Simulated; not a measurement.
# CuSiO3 (Pmma): which magnetic order lies lowest

Aim: compare the state of CuSiO3 (Pmma) with parallel moments with one other state at the same geometry.

Program: an electronic-structure code. Level of theory: DFT r²SCAN, scalar-relativistic, plane waves, PAW. These are calculated values, not measurements.

The runs add the D3(BJ) dispersion term to the functional named.

### Step 1. The structure to begin with

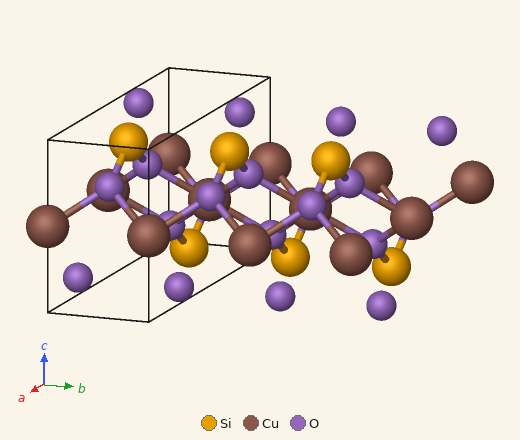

The starting structure, seen slightly off an axis (silicon amber, copper brown, oxygen purple). 1×3×1 cells are drawn. Atoms on the faces are drawn again on the opposite ones.

Coordinates:

```xyz
10
Lattice="8.5983 0.0000 0.0000 0.0000 2.8286 0.0000 0.0000 0.0000 4.6249" Properties=species:S:1:pos:R:3 pbc="T T T"
Si    6.4488    1.4143    4.2107
Si    2.1496    1.4143    0.4143
Cu    4.2992    0.0000    2.3125
Cu    0.0000    0.0000    2.3125
O     5.1087    1.4143    3.3098
O     3.4896    1.4143    1.3151
O     7.7888    1.4143    3.3098
O     0.8096    1.4143    1.3151
O     2.1496    0.0000    4.1679
O     6.4488    0.0000    0.4570
```

An earlier run at r²SCAN left this cell at 11.249 Å³/atom and -0.03 GPa (4×8×6 mesh).

### Step 2. Antiferromagnetic, in the primitive chemical cell

Input file input.yaml:

```yaml
crystal:
  lattice:
    - [8.5983474538, 0.0, 0.0]
    - [0.0, 2.8286348364, 0.0]
    - [0.0, 0.0, 4.6249338575]
  atoms:
    - { symbol: Si, position: [0.75, 0.5, 0.9104308666] }
    - { symbol: Si, position: [0.25, 0.5, 0.0895691334] }
    - { symbol: Cu, position: [0.5, 0.0, 0.5], spin: 1.0 }
    - { symbol: Cu, position: [0.0, 0.0, 0.5], spin: -1.0 }
    - { symbol: O, position: [0.5941518971, 0.5, 0.7156466333] }
    - { symbol: O, position: [0.4058481029, 0.5, 0.2843533667] }
    - { symbol: O, position: [0.9058481029, 0.5, 0.7156466333] }
    - { symbol: O, position: [0.0941518971, 0.5, 0.2843533667] }
    - { symbol: O, position: [0.25, 0.0, 0.9011873965] }
    - { symbol: O, position: [0.75, 0.0, 0.0988126035] }
basis:
  ecutwfc: 500
  ecutrho_ratio: 4
kpoints:
  mp_grid: { grid: [4, 8, 6] }
hamiltonian:
  xc: r2scan
  dispersion: d3bj
scf:
  occupations: { method: gaussian, width: 0.05 }
  lower_state_search: "off"
output:
  forces: true
  stress: true
  eigenvalues: true
  populations: true
magnetization:
  spin_polarized: true
```

Command:

```
dft run input.yaml --threads 4 --pin off --max-ram 10240MiB --backend cpu --events-out ev --progress --plain --runs-dir out
```

The log of the run (excerpt; [...] marks lines left out):

```text
Warning: the engine holds no damping parameters fitted to this dispersion correction and functional, so the run takes those fitted to r2scan beside the three-body term, which d3bj leaves out (hamiltonian.dispersion, under Limitations)
Warning: RAYON_NUM_THREADS=4 ignored (pool sized by the plan → 4); use --threads N
[...]
Pseudopotentials: kind: paw
Pseudopotential: Si, paw, valence charge 4, recommended cutoff 500 eV (meta_gga), Si.paw
Pseudopotential: Cu, paw, valence charge 19, recommended cutoff 500 eV (meta_gga), Cu.paw
Pseudopotential: O, paw, valence charge 6, recommended cutoff 500 eV (meta_gga), O.paw
Functional definition: r2SCAN
[...]
Crystal: 10 atoms, lattice volume = 112.486 Å³
Basis set: ecut = 500 eV, 2861 PW (Γ), exchange–correlation on 256×96×144 points (64 copies of the dense FFT grid, shifted against one another)
Bands: 52, of which v1, the nominal top of the filled ones, is band 41 counted from 1 (40 counted from 0)
Symmetry: 4 space group operations
Space group: P2/m (ITA 10), of the structure as read, at distance tolerance 4.8e-5 Å
Magnetic group: BNS 51.296 (UNI 394), of the structure as read, at distance tolerance 4.8e-5 Å
k-points: 70 of 192
[...]
Starting moments: Σ|m| = 2 μB on 2 of 10 sites
Starting magnetic order: altermagnet, d-wave, planar spin-momentum locking; spin-degenerate planes through Γ normal to [0 0 1], [1 0 0] of the run's lattice
[...]
this state was not tested for a lower state beside it, because the mixer in use, unlike msr1, does not test its closes by its own steps (another_mixer; see scf.mixing.algorithm and scf.lower_state_search)
SCF converged after 18 iterations
Magnetization: 0.0000 μB (41.0000 up, 41.0000 down)
Absolute magnetization: 2.1635 μB (∫|ρ↑−ρ↓|, with the PAW one-centre terms)
Spin contamination: 0.9992 ħ² per cell (⟨S²⟩ above its minimum at these occupations)
[...]
Free energy (F): -17958.073656 eV
[...]
E sigma→0 (E₀):  -17958.073656 eV
Fermi energy:    7.895854 eV
[...]
--- Forces (eV/Å), atoms counted from 1 ---
  atom   1  Si     0.00000063     0.00000000     0.01398351
  atom   2  Si    -0.00000063     0.00000000    -0.01398351
  atom   3  Cu     0.00000000     0.00000000     0.00000000
  atom   4  Cu     0.00000000     0.00000000     0.00000000
  atom   5  O      0.00279766     0.00000000    -0.00734320
  atom   6  O     -0.00279766     0.00000000     0.00734320
  atom   7  O     -0.00279813     0.00000000    -0.00734305
  atom   8  O      0.00279813     0.00000000     0.00734305
[...]
--- Stress (GPa, compression-positive) ---
       -0.047522       0.000000       0.000001
        0.000000      -0.039026       0.000000
        0.000001       0.000000      -0.026734
  P = ⅓ Tr σ = -0.0378 GPa (-0.378 kbar)
--- Band table (eV; the first three rows and the last of 140) ---
[...]
--- Löwdin populations: 10 sites ---
  site symbol       q [e]    m [muB]
     0     Si      2.2459    -0.0000
     1     Si      2.2459    -0.0000
     2     Cu     17.7417     0.6358
     3     Cu     17.7417    -0.6358
     4      O      6.9270     0.1637
     5      O      6.9270     0.1637
     6      O      6.9270    -0.1637
     7      O      6.9270    -0.1637
     8      O      6.8164     0.0000
     9      O      6.8164     0.0000
  spilling = 0.008342 (of n_electrons = 82.000000)
```

It took 66 s on 4 threads of Arm Neoverse V1, shared host; peak memory 1.2 GiB.

This gives: volume 11.249 Å³/atom, pressure -0.04 GPa, mesh gap 1.65 eV, moments in the atoms' spheres Cu 0.71, -0.71; O 0.12, -0.12 μB.

In this order, neighbours among magnetic atoms: 2 of 2 parallel, 2 of 4 parallel (shell by shell, nearest first).

### Step 3. Comparison

| order | above the lowest (meV/atom) | largest moment (μB) | pressure (GPa) | gap on the mesh (eV) | order kept |
| --- | --- | --- | --- | --- | --- |
| ferromagnetic | 0.3 | 0.72 | 0.0 | 1.37 | yes |
| antiferromagnetic, in the primitive chemical cell | 0.0 | 0.71 | 0.0 | 1.65 | yes |

The first row is the run of the earlier session that started with parallel moments (-1795.8070 eV/atom).

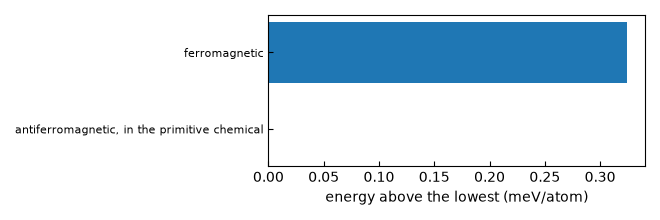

Energy of each order.

The work goes on in this order: antiferromagnetic, in the primitive chemical cell, the lowest.

### Step 4. Seeking zero pressure in the chosen order

Changes to input.yaml since step 2:

```diff
@@ -8,4 +8,4 @@
     - { symbol: Si, position: [0.25, 0.5, 0.0895691334] }
-    - { symbol: Cu, position: [0.5, 0.0, 0.5], spin: 1.0 }
-    - { symbol: Cu, position: [0.0, 0.0, 0.5], spin: -1.0 }
+    - { symbol: Cu, position: [0.5, 0.0, 0.5], spin: 0.78 }
+    - { symbol: Cu, position: [0.0, 0.0, 0.5], spin: -0.78 }
     - { symbol: O, position: [0.5941518971, 0.5, 0.7156466333] }
@@ -20,3 +20,3 @@
 kpoints:
-  mp_grid: { grid: [4, 8, 6] }
+  mp_grid: { grid: [4, 8, 4] }
 hamiltonian:
@@ -26,3 +26,2 @@
   occupations: { method: gaussian, width: 0.05 }
-  lower_state_search: "off"
 output:
@@ -34 +33,11 @@
   spin_polarized: true
+relax:
+  f_tol: 0.01
+  max_steps: 30
+  cell: { stress_tol: 0.05 }
+checkpoint:
+  read: start.run
+  write: ck
+  compress: false
+  write_wavefunctions: false
+  write_every: 100000
```

start.run is the folder with the converged state of an earlier run on this cell.

Command:

```
dft run input.yaml --threads 4 --pin off --max-ram 10240MiB --backend cpu --events-out ev --progress --plain --runs-dir out
```

The log of the run:

```text
Warning: the engine holds no damping parameters fitted to this dispersion correction and functional, so the run takes those fitted to r2scan beside the three-body term, which d3bj leaves out (hamiltonian.dispersion, under Limitations)
Warning: checkpoint.read: spin seed differs: saved 7c5911f881ad…, current 25935ecb8413…; the loaded state replaces the seed-built initial guess (but the starting_ns of a DFT+U solve that opens without the state's occupation matrices), so the run may converge into the producing seed's basin, or, where the symmetry group that follows from this deck's starting moments and starting_ns does not hold the saved magnetisation, lose that magnetisation at its first build. Where atoms have moved since the state was saved, this difference can also decide whether moments are moved with them. A self-consistent run of this deck without the state starts from its starting moments and, under a DFT+U term, its starting_ns
Warning: RAYON_NUM_THREADS=4 ignored (pool sized by the plan → 4); use --threads N
Engine: dft, aarch64-unknown-linux-gnu
[... 5 set-up lines as earlier in the session ...]
  parameter k0 = 0.174
  parameter k1 = 0.065
  parameter a1 = 4.9479
  exchange = r2scan_x(k0 = k0, k1 = k1, a1 = a1)
  correlation = r2scan_c
Crystal: 10 atoms, lattice volume = 112.486 Å³
Basis set: ecut = 500 eV, 2861 PW (Γ), exchange–correlation on 256×96×144 points (64 copies of the dense FFT grid, shifted against one another)
Bands: 52, of which v1, the nominal top of the filled ones, is band 41 counted from 1 (40 counted from 0)
[... 2 set-up lines as earlier in the session ...]
Magnetic group: BNS 51.296 (UNI 394), of the structure as read, at distance tolerance 4.8e-5 Å
k-points: 50 of 128
Non-local potential: Si, projectors of the file, l = 0: 2, l = 1: 2, l = 2: 2
Non-local potential: Cu, projectors of the file, l = 0: 3, l = 1: 2, l = 2: 3, l = 3: 1
Non-local potential: O, projectors of the file, l = 0: 2, l = 1: 2, l = 2: 1
PAW form: soft (Blöchl's): semilocal exchange-correlation on the pseudo side does not see the compensation charge
PAW frozen core: Si, regenerated for the run's functional (the file was generated under x = pbe(κ = 0.804, μ = 0.2195149727645171), c = pbe(β = 0.06672455060314922))
PAW frozen core: Cu, regenerated for the run's functional (the file was generated under x = pbe(κ = 0.804, μ = 0.2195149727645171), c = pbe(β = 0.06672455060314922))
PAW frozen core: O, regenerated for the run's functional (the file was generated under x = pbe(κ = 0.804, μ = 0.2195149727645171), c = pbe(β = 0.06672455060314922))
PAW one-centre angular grid: Si, 302 points (default); XC on 160 Gauss nodes
PAW one-centre angular grid: Cu, 590 points (default); XC on 160 Gauss nodes
PAW one-centre angular grid: O, 302 points (default); XC on 160 Gauss nodes
Initial density: read from a saved state, or passed on in memory by an earlier SCF of this step, an earlier step, the calling program or the single point that the run made first
Stability of the state it starts from, as read at its close in the collinear treatment: not read, because the mixer in use, unlike msr1, does not test its closes by its own steps (another_mixer); its run was given moments
Starting moments: Σ|m| = 1.56 μB on 2 of 10 sites; this step starts from the density that it was given
Initial wavefunctions: pseudopotential atomic-orbital guess
Functional: x = r2scan, c = r2scan; τ floored in thin density (d = 2e-4 eV/Å³)
iter 1 solved again at ethr=3.10e-7 eV; its pass at ethr=3.10e-3 eV (dr2=2.54e-4 eV) is discarded
SCF iter   1: F=—  HF=-17958.073624 eV  |F-HF|=—  |Δ(HF+E_count)|=         —  Δρ=2.79e-6 (↑2.79e-6 ↓2.77e-6)  dr2=1.73e-8  dr2_τ=4.98e-10  dr2_m=9.86e-10  M=0.000 μB ∫|m|=2.191 μB  β_m=0.30  ethr=3.10e-7  ⟨swp⟩=3.1  Hψ=35475  notcnv=0
eigensolver tolerance schedule: the retry pair's looser diagonalisation over-reported the residual by 14701.04 of it (diagonalisation noise at an unbounded share of the residual, at the tolerance the schedule requests for it); recorded, not acted on — ethr = c·dr2/N_el stays at c = 1.0e-1
preconditioner: auto → Resta (q_TF=auto, 2.588 Å⁻¹)  ε∞=4.6  [insulator: Δε(μ)=1.655 eV  Ē_g=15.032 eV  σ=0.050 eV  W_gap=1.00  n_scr=26 (ndim 8)  ℏωp=28.4 eV  f_vac=0.088  D(μ)=0.00/eV (n_scr^D=0)  ε∞_Penn≈4.6]
spin=Collinear: Resta preconditioning applied to the charge; magnetization (m = ρ↑ − ρ↓) channel mixes plain (no charge-response kernel on spin).
SCF iter   2: F=—  HF=-17958.073625 eV  |F-HF|=—  |Δ(HF+E_count)|=   7.35e-7  Δρ=2.19e-6 (↑2.18e-6 ↓2.19e-6)  dr2=1.06e-8  dr2_τ=2.31e-10  dr2_m=6.05e-10  M=0.000 μB ∫|m|=2.191 μB  β_m=0.30  ethr=2.11e-11  ⟨swp⟩=7.7  Hψ=21082  notcnv=0  κ⁻¹=1.0e0(r=1)
SCF iter   3: F=-17958.073625 eV  HF=-17958.073625 eV  |F-HF|=3.34e-9  |Δ(HF+E_count)|=   1.54e-8  Δρ=7.77e-7 (↑7.77e-7 ↓7.70e-7)  dr2=1.58e-9  dr2_τ=6.89e-11  dr2_m=7.25e-11  M=0.000 μB ∫|m|=2.191 μB  ethr=1.29e-11  ⟨swp⟩=1.0  Hψ=14900  notcnv=0
SCF 1 converged in 3 iterations: F = -17958.073625 eV  dr2 = 1.58e-9
relax step   1: F+E_penalty+E_count = -17958.07362523 eV  Δ(F+E_penalty+E_count) = +0.000e0 eV  max|allowed force component| = 1.397e-2 eV/Å  Δτ_max = 0.0000 Å  P = -0.037 GPa  Ω = 112.486 Å³  (3 SCF iters, dr2 threshold 1.00e-7 eV, accepted)
[... 12 lines left out ...]
relax step   2: F+E_penalty+E_count = -17958.07365103 eV  Δ(F+E_penalty+E_count) = -2.580e-5 eV  max|allowed force component| = 9.575e-3 eV/Å  Δτ_max = 0.0004 Å  P = -0.020 GPa  Ω = 112.462 Å³  energy of the carried Pulay correction = +1.509e-5 eV  (5 SCF iters, dr2 threshold 1.22e-8 eV, accepted)
[... 10 lines left out ...]
relax step   3: F+E_penalty+E_count = -17958.07363823 eV  Δ(F+E_penalty+E_count) = +1.281e-5 eV  max|allowed force component| = 9.578e-3 eV/Å  Δτ_max = 0.0000 Å  P = -0.020 GPa  Ω = 112.462 Å³  stress off target by 2.61e-2 GPa  SCF on the basis re-selected at this cell (its energy is not comparable with the rows above)  (5 SCF iters)
basis re-selected at this cell: Δ(F+E_penalty+E_count) = +1.281e-5 eV, ΔP = -0.000 GPa vs the last step (what re-selecting the basis moved, of the pressure what is left beyond the Pulay correction that the steps carried, after the strain that the cell walked since its last selection, with what the two solves' SCF thresholds leave and, on support functions, any second-order correction that the steps lacked; it is no measure of the basis error at this ecutwfc). This SCF's stress stands 2.61e-2 GPa from its target on what of the cell is left free (relax.cell.stress_tol is 5.00e-2 GPa) and its largest allowed force component is 9.58e-3 eV/Å (relax.f_tol is 1.00e-2 eV/Å): within both
SCF converged after 5 iterations
Stability not checked: this state was not tested for a lower state beside it, because the mixer in use, unlike msr1, does not test its closes by its own steps (another_mixer; see scf.mixing.algorithm and scf.lower_state_search)
Magnetization: 0.0000 μB (41.0000 up, 41.0000 down)
Absolute magnetization: 2.1635 μB (∫|ρ↑−ρ↓|, with the PAW one-centre terms)
Spin contamination: 0.9991 ħ² per cell (⟨S²⟩ above its minimum at these occupations)
Per-site moments (μB) at R_I (Å): [(3.206632164195271e-11, 0.6660574129052204), (3.206632709352624e-11, 0.6660574129052198), (0.7133339155186939, 0.7880888294471413), (-0.7133339164073009, 0.7880888308976419), (0.1161777923636861, 0.6660574129052204), (0.11617779236368606, 0.6660574129052198), (-0.11617779260590251, 0.6660574136768272), (-0.11617779260590247, 0.6660574136768275), (-1.3663370368785294e-11, 0.6851942077455917), (-1.3663327499413858e-11, 0.6851942077455916)]
Free energy (F): -17958.073638 eV
Harris-Foulkes:  -17958.073638 eV  (|F-HF|=2.18e-11)
Internal energy: -17958.073638 eV  (E = F + TS)
E sigma→0 (E₀):  -17958.073638 eV
Fermi energy:    7.900086 eV
--- Per-component energies (eV) ---
  E_band       = -1202.373514
  E_kinetic    = 1752.937904
  E_local      = -14088.282834  (includes V_loc(G=0)·N_el)
  E_nonlocal   = 1117.805672
  E_hartree    = 6066.171780
  E_xc         = -712.641844
  E_vxc        = -985.761613  (∫ρ·V_xc dr)
  E_paw        = -5350.310187  (= ΣΔE_a)
  E_vpaw       = -1194.670671  (= ΣTr[D̂ρ^β])
  E_aug_tail   = 0.006565  (compensation charges beyond the density's cutoff)
  E_vtau       = 63.247777  (kinetic-family band-sum trace: ∫τ·v_τ [+ j·A + Jᵃ·Aᵃ] dr)
  E_ewald      = -6741.880201
  E_disp       = -0.933765  (pairwise vdW)
  E_core_change = -0.946727  (= ΣΔE_core)
  E_smearing   = -0.000000  (= −TS)
  E_closure    = -0.000000  (closes the sum)
  Σ components = -17958.073638   (vs F -17958.073638, Δ=0.00e0)
--- Forces (eV/Å), atoms counted from 1 ---
  atom   1  Si    -0.00000002     0.00000000     0.00957824
  atom   2  Si     0.00000002     0.00000000    -0.00957824
  atom   3  Cu     0.00000000     0.00000000     0.00000000
  atom   4  Cu     0.00000000     0.00000000     0.00000000
  atom   5  O      0.00212548     0.00000000    -0.00498406
  atom   6  O     -0.00212548     0.00000000     0.00498406
  atom   7  O     -0.00212537     0.00000000    -0.00498412
  atom   8  O      0.00212537     0.00000000     0.00498412
  atom   9  O     -0.00000009     0.00000000     0.00412090
  atom  10  O      0.00000009     0.00000000    -0.00412090
  max |Σ_I F_I| component: 0.00e0 eV/Å
--- Stress (GPa, compression-positive) ---
       -0.026150       0.000000       0.000000
        0.000000      -0.021766       0.000000
        0.000000       0.000000      -0.011399
  P = ⅓ Tr σ = -0.0198 GPa (-0.198 kbar)
--- Band table (eV; the first three rows and the last of 100) ---
  k-point 0 ↑: bands = ["-109.7192", "-108.3519", "-65.9822", "-65.9470", "-64.6058", "-64.2365", "-64.2083", "-64.1729", "-14.9661", "-14.7734", "-13.1261", "-12.8817", "-12.6399", "-12.3491", "-1.6640", "-0.4719", "0.2922", "0.8914", "1.0166", "1.3799", "1.4297", "2.0860", "2.2628", "2.2724", "2.5382", "2.9445", "3.8272", "4.0265", "4.1315", "4.2529", "4.3882", "4.5198", "4.6415", "4.6761", "4.7889", "5.2597", "5.4097", "5.6726", "6.0066", "6.4139", "7.0649", "9.2139", "10.8344", "12.4457", "14.0810", "14.2709", "14.3487", "15.8645", "16.4703", "17.7051", "19.5737", "19.5923"]
[... 3 lines left out ...]
--- Relaxed structure (2 steps of the walk, 2 accepted, 1 SCFs on fresh bases) ---
  F+E_penalty+E_count = -17958.07363823 eV   max|allowed force component| = 9.578e-3 eV/Å   (the final SCF, on the basis selected at the relaxed cell)
  cell:  # Å, volume = 112.4616 Å³
    - [8.597822333287553, -1.072028580374232e-35, 9.888487931660178e-8]
    - [-3.5266978967253114e-36, 2.828637737532174, -5.642716634760498e-35]
    - [5.318882829560876e-8, -9.226072901511796e-35, 4.624217743356347]
  atoms:
    - { symbol: Si, position: [0.7499999944393638, 0.5, 0.9105110190768789] }
    - { symbol: Si, position: [0.25000000556063623, 0.5, 0.08948898092312137] }
    - { symbol: Cu, position: [0.4999999999999999, -2.6727647100921956e-51, 0.5000000000000001] }
    - { symbol: Cu, position: [-4.1359030627651384e-25, 0.0, 0.5] }
    - { symbol: O, position: [0.5941675684099575, 0.5, 0.7156325626060451] }
    - { symbol: O, position: [0.4058324315900425, 0.5, 0.284367437393955] }
    - { symbol: O, position: [0.9058324258703976, 0.5, 0.7156325634832886] }
    - { symbol: O, position: [0.09416757412960237, 0.5, 0.2843674365167116] }
    - { symbol: O, position: [0.250000008104615, 1.0691058840368783e-50, 0.9011033180588215] }
    - { symbol: O, position: [0.7499999918953849, 6.681911775230489e-52, 0.09889668194117886] }
--- Löwdin populations: 10 sites ---
  site symbol       q [e]    m [muB]
     0     Si      2.2459    -0.0000
     1     Si      2.2459    -0.0000
     2     Cu     17.7417     0.6358
     3     Cu     17.7417    -0.6358
     4      O      6.9270     0.1636
     5      O      6.9270     0.1636
     6      O      6.9270    -0.1636
     7      O      6.9270    -0.1636
     8      O      6.8163     0.0000
     9      O      6.8163     0.0000
  spilling = 0.008342 (of n_electrons = 82.000000)
```

Run time: 61 s. Hardware: 4 threads of Arm Neoverse V1, shared host; peak memory 1.1 GiB.

How the relaxation went:

| step | energy from step 1 (meV/atom) | largest force component (eV/Å) | pressure (GPa) | volume (Å³/atom) |
| --- | --- | --- | --- | --- |
| 1 | 0.0 | 0.014 | -0.04 | 11.249 |
| 2 | 0.0 | 0.010 | -0.02 | 11.246 |
| 3 | 0.0 | 0.010 | -0.02 | 11.246 |

Step 1 is the start. Step 3 repeats the geometry before it on a plane-wave basis chosen anew for the final cell, which leaves the energy as it was.

This gives: volume 11.246 Å³/atom, pressure -0.02 GPa, gap on the mesh 1.66 eV, moments in the atoms' spheres Cu 0.71, -0.71; O 0.12, -0.12 μB.

### Step 5. What came out

| quantity | value |
| --- | --- |
| orders tried | 2 |
| lowest | antiferromagnetic, in the primitive chemical cell |
| largest moment there | 0.71 μB |
| next above it | ferromagnetic, 0.3 meV/atom |
| volume in the chosen order | 11.25 Å³/atom at -0.02 GPa |

What this shows: Of the orders that kept their pattern, the lowest is: antiferromagnetic, in the primitive chemical cell. The next lies 0.3 meV/atom higher, too close to settle here. Only these orders were tried, at zero temperature; the one found in experiment may not be among them.
